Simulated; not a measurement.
# Run report: Co, single-point calculation

Co (P6₃/mmc, 2 atoms in the cell), computed with DFT PBEsol, scalar-relativistic, plane waves, PAW, PAW set soft_1, spin-polarised.

The structure derives from an entry of the Crystallography Open Database. Figures and captions count atoms from 1; the log counts them from 0 in places.

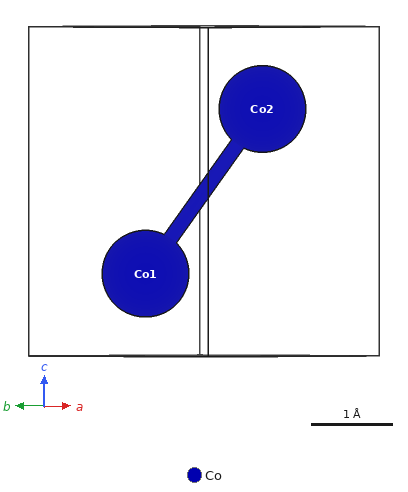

Figure 1. The structure (ball-and-stick view of the cell of the calculation, seen at an oblique angle; atoms are numbered from 1 in the order of the input).

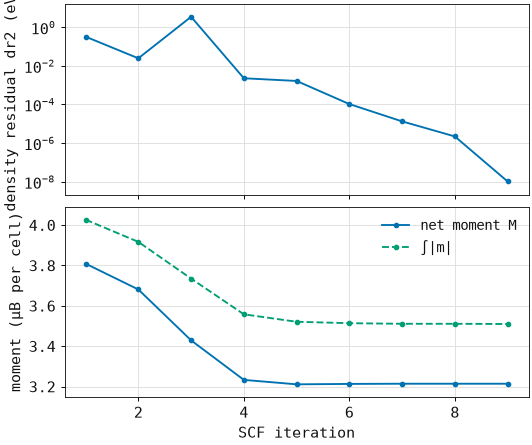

Figure 2. Convergence of the self-consistent field: density residual dr2 and magnetic moment against the SCF iteration. The residual comes down, with one marked jump up, by a factor of about 150, at step 3. The net moment goes from 3.8 to 3.2 μB per cell.

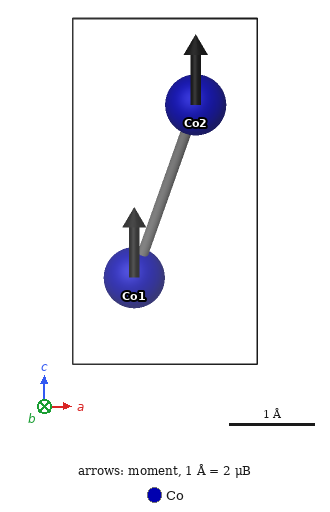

Figure 3. Magnetic moments of the sites as black arrows (ball-and-stick view of the cell of the calculation, along the b axis; atoms are numbered from 1 in the order of the input); small moments hardly show. The run is collinear, so the axis drawn is arbitrary. Site moments: Co1, Co2 (1.68 μB). They are counted near the atoms and needn't add up to the moment of the cell.

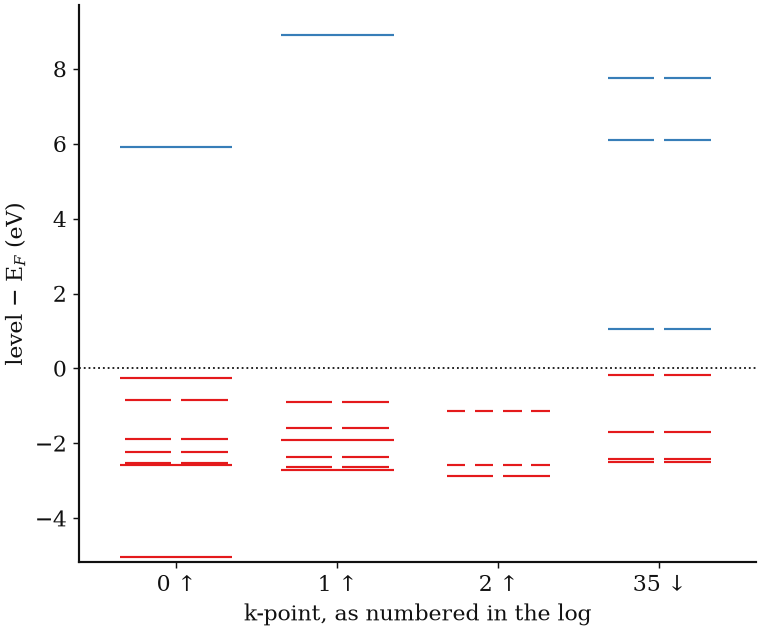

Figure 4. Kohn–Sham levels near the Fermi level (dotted) at the few k-points that the log prints; levels within 0.02 eV of each other stand side by side. The system is metallic on the full mesh.

The input and output of the run follow.

### Input file
```yaml
crystal:
  lattice:
    - [2.5190008694, 0.0, 0.0]
    - [-1.2595004347, 2.1815187451, 0.0]
    - [0.0, 0.0, 4.091]
  atoms:
    - { symbol: Co, position: [0.3333333333, 0.6666666667, 0.25], spin: 3.0 }
    - { symbol: Co, position: [0.6666666667, 0.3333333333, 0.75], spin: 3.0 }
basis:
  ecutwfc: 520.0
kpoints:
  mp_grid: { grid: [9, 9, 4] }
hamiltonian:
  xc: pbesol
  pseudopotentials: { kind: paw, paw: { folder: soft_1 } }
scf:
  occupations: { method: gaussian, width: 0.1 }
  lower_state_search: "off"
output:
  forces: true
  stress: true
  eigenvalues: true
  populations: true
magnetization:
  spin_polarized: true
```

Run as:
```bash
dft run input.yaml --threads 4 --pin off --max-ram 8192MiB --backend cpu --events-out ev --progress --plain --runs-dir out
```

### Log
```
Warning: [file] the record states the generating functional pbe (its physics header spells it `PBE`), which answers neither for hamiltonian.xc's functional nor for the pbesol family's — results may be inconsistent (PPs are generated against a specific XC)
Engine: dft, aarch64-unknown-linux-gnu
Pseudopotentials: kind: paw
Pseudopotential: Co, paw, valence charge 17, recommended cutoff 420 eV (normal), [file]
Functional definition: PBEsol
  exchange = pbesol_x
  correlation = pbesol_c
Crystal: 2 atoms, lattice volume = 22.481 Å³
Basis set: ecut = 520 eV, 603 PW (Γ), exchange–correlation on 40×40×64 points (8 copies of the dense FFT grid, shifted against one another)
Bands: 24, of which v1, the nominal top of the filled ones, is band 17 counted from 1 (16 counted from 0)
Symmetry: 24 space group operations
Space group: P63/mmc (ITA 194), of the structure as read, at distance tolerance 2.8e-5 Å
Magnetic group: BNS 194.263 (UNI 1493), of the structure as read, at distance tolerance 2.8e-5 Å
k-points: 36 of 324
Non-local potential: Co, projectors of the file, l = 0: 3, l = 1: 2, l = 2: 3, l = 3: 1
PAW form: soft (Blöchl's): semilocal exchange-correlation on the pseudo side does not see the compensation charge
PAW frozen core: Co, regenerated for the run's functional, and the local potential with it (the file was generated under x = pbe(κ = 0.804, μ = 0.2195149727645171), c = pbe(β = 0.06672455060314922))
PAW one-centre angular grid: Co, 590 points (default); XC on 64 Gauss nodes
Initial density: superposition of atomic densities (chi_scale 0.1, normalization cell)
Starting moments: Σ|m| = 6 μB on 2 of 2 sites
Initial wavefunctions: pseudopotential atomic-orbital guess
Functional: x = pbesol(κ = 0.804, μ = 0.12345679012345678), c = pbesol(β = 0.046)
iter 1 solved again at ethr=9.44e-4 eV; its pass at ethr=3.10e-3 eV (dr2=3.21e-1 eV) is discarded
SCF iter   1: F=—  HF=-10185.403204 eV  |F-HF|=—  |Δ(HF+E_count)|=         —  Δρ=1.18e-1 (↑1.18e-1 ↓8.51e-2)  dr2=3.22e-1  dr2_m=2.08e0  M=3.809 μB ∫|m|=4.027 μB  β_m=0.30  ethr=9.44e-4  ⟨swp⟩=1.0  Hψ=8918  notcnv=0
Mixer restart at iter 1: flushing history
preconditioner: auto → none  [metal: Δε(μ)=0.020 eV  Ē_g=10.726 eV  σ=0.100 eV  W_gap=0.11  n_scr=8 (ndim 8)  ℏωp=33.2 eV  f_vac=0.000  D(μ)=2.64/eV (n_scr^D=36)  sad-step TF]
spin-set hold released at iteration 1 (the charge has settled, or the pull on large starting moments outlasts its swing): the magnetisation degrees of freedom join the quasi-Newton model from the next iteration; the mixer history was flushed
SCF iter   2: F=—  HF=-10185.558728 eV  |F-HF|=—  |Δ(HF+E_count)|=   1.56e-1  Δρ=8.26e-2 (↑7.40e-2 ↓8.26e-2)  dr2=2.44e-2  dr2_m=1.25e0  M=3.681 μB ∫|m|=3.917 μB  β_m=0.65  ethr=9.44e-4  ⟨swp⟩=2.3  Hψ=2777  notcnv=0
SCF iter   3: F=—  HF=-10186.706511 eV  |F-HF|=—  |Δ(HF+E_count)|=    1.15e0  Δρ=9.81e-2 (↑9.81e-2 ↓6.51e-2)  dr2=3.45e0  dr2_m=6.50e-2  M=3.429 μB ∫|m|=3.735 μB  β_m=0.65  ethr=7.18e-5  ⟨swp⟩=3.6  Hψ=4901  notcnv=0  defer=78
SCF iter   4: F=—  HF=-10185.887030 eV  |F-HF|=—  |Δ(HF+E_count)|=   8.19e-1  Δρ=6.27e-3 (↑4.76e-3 ↓6.27e-3)  dr2=2.26e-3  dr2_m=5.05e-3  M=3.233 μB ∫|m|=3.558 μB  β_m=0.82  ethr=7.18e-5  ⟨swp⟩=3.5  Hψ=4706  notcnv=0  defer=130
SCF iter   5: F=—  HF=-10185.889909 eV  |F-HF|=—  |Δ(HF+E_count)|=   2.88e-3  Δρ=3.48e-3 (↑6.44e-4 ↓3.48e-3)  dr2=1.64e-3  dr2_m=5.33e-4  M=3.211 μB ∫|m|=3.521 μB  β_m=0.88  ethr=6.65e-6  ⟨swp⟩=2.2  Hψ=2820  notcnv=0  defer=133
SCF iter   6: F=—  HF=-10185.889962 eV  |F-HF|=—  |Δ(HF+E_count)|=   5.36e-5  Δρ=8.23e-4 (↑4.11e-4 ↓8.23e-4)  dr2=1.04e-4  dr2_m=2.61e-5  M=3.213 μB ∫|m|=3.514 μB  β_m=0.85  ethr=4.81e-6  ⟨swp⟩=1.5  Hψ=1965  notcnv=0  defer=133
SCF iter   7: F=—  HF=-10185.889959 eV  |F-HF|=—  |Δ(HF+E_count)|=   3.14e-6  Δρ=2.37e-4 (↑2.37e-4 ↓1.19e-4)  dr2=1.32e-5  dr2_m=1.95e-6  M=3.214 μB ∫|m|=3.511 μB  β_m=0.92  ethr=3.07e-7  ⟨swp⟩=2.2  Hψ=2630  notcnv=0  defer=133
SCF iter   8: F=—  HF=-10185.889956 eV  |F-HF|=—  |Δ(HF+E_count)|=   3.08e-6  Δρ=9.24e-5 (↑9.24e-5 ↓4.70e-5)  dr2=2.19e-6  dr2_m=1.74e-7  M=3.214 μB ∫|m|=3.511 μB  β_m=0.94  ethr=3.87e-8  ⟨swp⟩=1.5  Hψ=1823  notcnv=0  defer=133
SCF iter   9: F=-10185.889956 eV  HF=-10185.889956 eV  |F-HF|=3.79e-9  |Δ(HF+E_count)|=   2.77e-7  Δρ=8.29e-6 (↑3.55e-6 ↓8.29e-6)  dr2=1.02e-8  dr2_m=4.12e-9  M=3.214 μB ∫|m|=3.510 μB  ethr=2.94e-10  ⟨swp⟩=7.0  Hψ=7923  notcnv=0
SCF 1 converged in 9 iterations: F = -10185.889956 eV  dr2 = 1.02e-8
  greatest PAW one-centre occupation: 1.001 electrons in one spin orbital (limit 2), on the Co atom at site 1 (counted from 0), in its partial waves of l = 1
SCF converged after 9 iterations
Magnetization: 3.2139 μB (18.6069 up, 15.3931 down)
Absolute magnetization: 3.5134 μB (∫|ρ↑−ρ↓|, with the PAW one-centre terms)
Spin contamination: 0.0515 ħ² per cell (⟨S²⟩ above its minimum at these occupations)
Per-site moments (μB) at R_I (Å): [(1.675100354861294, 1.0353003893232795), (1.6751003548612937, 1.0353003893232795)]
Free energy (F): -10185.889956 eV
Harris-Foulkes:  -10185.889956 eV  (|F-HF|=3.79e-9)
Internal energy: -10185.879812 eV  (E = F + TS)
E sigma→0 (E₀):  -10185.884884 eV
Entropy (-TS):   -0.010144 eV (-5.072 meV/atom)
Fermi energy:    17.740787 eV
--- Per-component energies (eV) ---
  E_band       = -515.462189
  E_kinetic    = 582.217787
  E_local      = -5401.838707  (includes V_loc(G=0)·N_el)
  E_nonlocal   = 871.206858
  E_hartree    = 2386.848960
  E_xc         = -182.787425
  E_vxc        = -236.088730  (∫ρ·V_xc dr)
  E_paw        = -3076.444877  (= ΣΔE_a)
  E_vpaw       = -1104.647680  (= ΣTr[D̂ρ^β])
  E_aug_tail   = -0.000149  (compensation charges beyond the density's cutoff)
  E_ewald      = -5365.459098
  E_core_change = 0.376839  (= ΣΔE_core)
  E_smearing   = -0.010144  (= −TS)
  E_closure    = -0.000000  (closes the sum)
  Σ components = -10185.889956   (vs F -10185.889956, Δ=0.00e0)
--- Forces (eV/Å), atoms counted from 1 ---
  atom   1  Co     0.00000000     0.00000000     0.00000000
  atom   2  Co     0.00000000    -0.00000000     0.00000000
  max |Σ_I F_I| component: 1.85e-17 eV/Å
--- Stress (GPa, compression-positive) ---
      -17.154850       0.000000       0.000000
        0.000000     -17.154850       0.000000
        0.000000       0.000000     -16.013840
  P = ⅓ Tr σ = -16.7745 GPa (-167.745 kbar)
--- Band table (eV; the first three rows and the last of 72) ---
  k-point 0 ↑: bands = ["-77.9768", "-77.9282", "-41.5052", "-41.2434", "-41.2434", "-41.2151", "-41.2015", "-41.2015", "8.8653", "12.6999", "15.1640", "15.2166", "15.2166", "15.5120", "15.5120", "15.8520", "15.8520", "16.8978", "16.8978", "17.4785", "23.6551", "39.1905", "41.4971", "41.4971"]
  k-point 1 ↑: bands = ["-77.9697", "-77.9353", "-41.4632", "-41.2580", "-41.2373", "-41.2373", "-41.2076", "-41.2076", "9.4661", "12.4569", "15.0236", "15.1200", "15.1200", "15.3705", "15.3705", "15.8224", "16.1512", "16.1512", "16.8507", "16.8507", "26.6396", "37.9926", "39.4838", "41.1603"]
  k-point 2 ↑: bands = ["-77.9525", "-77.9525", "-41.3611", "-41.3611", "-41.2225", "-41.2225", "-41.2225", "-41.2225", "11.0552", "11.0552", "14.8619", "14.8619", "15.1536", "15.1536", "15.1536", "15.1536", "16.5995", "16.5995", "16.5995", "16.5995", "32.1026", "32.1026", "39.8831", "39.8831"]
  k-point 35 ↓: bands = ["-75.8868", "-75.8868", "-39.4700", "-39.4700", "-39.4136", "-39.4136", "-39.2681", "-39.2681", "15.2539", "15.2539", "15.3254", "15.3254", "16.0458", "16.0458", "17.5732", "17.5732", "18.8001", "18.8001", "23.8458", "23.8458", "25.5033", "25.5033", "27.4904", "27.4904"]
--- Löwdin populations: 2 sites ---
  site symbol       q [e]    m [muB]
     0     Co     16.7771     1.6681
     1     Co     16.7771     1.6681
  spilling = 0.013113 (of n_electrons = 34.000000)
```

### File populations.tsv
```
# site	symbol	l	j	q_up	q_dn
# orbitals = lowdin
# n_electrons = 34.000000
# spilling = 0.013113
0	Co	0_3S	-	0.999066	0.999165
0	Co	0_4S	-	0.464090	0.499704
0	Co	1_3P	-	2.998603	2.998542
0	Co	2_3D	-	4.760841	3.057075
1	Co	0_3S	-	0.999066	0.999165
1	Co	0_4S	-	0.464090	0.499704
1	Co	1_3P	-	2.998603	2.998542
1	Co	2_3D	-	4.760841	3.057075
```

### Key numbers

| quantity | value |
| --- | --- |
| outcome | converged |
| space group (tolerance 0.01 Å) | P6₃/mmc (194) |
| electrons treated | 34 |
| free energy | −10185.8900 eV |
| Fermi energy | 17.741 eV |
| gap on the k-point mesh | none (metallic) |
| net moment of the cell | 3.21 μB |
| integrated absolute moment | 3.51 μB |
| pressure | −16.77 GPa |
| largest force (length of the vector) | under 0.001 eV/Å |
| hardware | 4 threads of Arm Neoverse N1, 98 GiB of memory available, shared host |
| wall time | 2.5 s (CPU time 7.5 s) |
| peak memory | 0.3 GiB |

The electronic state found may not be the lowest one. The program warns: the PAW datasets were made with another functional. The cell is under a tension of 16.8 GPa at this level, so it is not at its equilibrium volume.
